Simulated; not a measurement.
# Atoms in Bi₂WO₆

Bi₂WO₆ (space group Aea2, No. 41), a = 5.474 Å, b = 16.367 Å and c = 5.473 Å. The picture shows the structure after relaxing cell and atoms with r²SCAN with rVV10 dispersion.

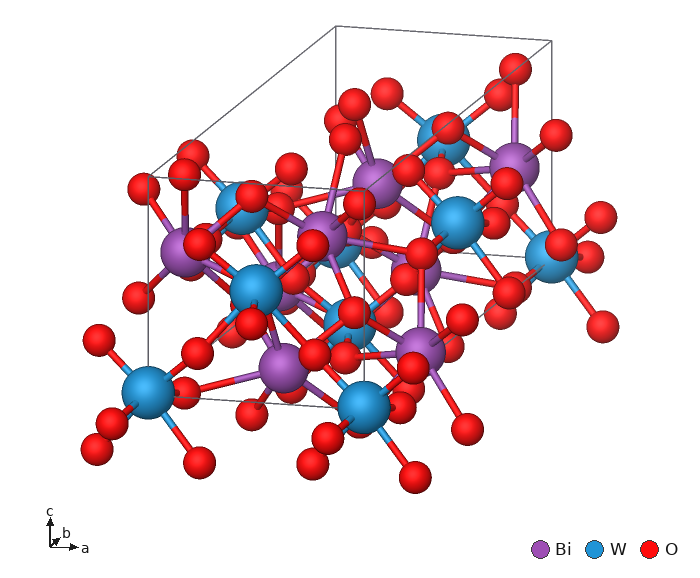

The frame is the conventional cell. Atoms beyond the cell are drawn where they complete the neighbours of those inside.

Each Bi has six O neighbours, 2.18–2.53 Å away. Each W has six O neighbours, four at 1.80–1.87 Å and two at 2.14 Å. The bonds link all atoms into one three-dimensional net.

With 4 formula units in a cell of 490.3 Å³ the density is 9.45 g/cm³. The structure is taken as given: this run doesn't tell whether it is the form that the compound takes at room conditions.

Cost of the run (cell relaxation, r2SCAN+rVV10, Bi2WO6, 18 atoms, k-mesh 4×6×6, cutoff 500 eV): 15 s of wall time on 1 × NVIDIA GB200 with 32 threads of Arm Neoverse V2, shared host.
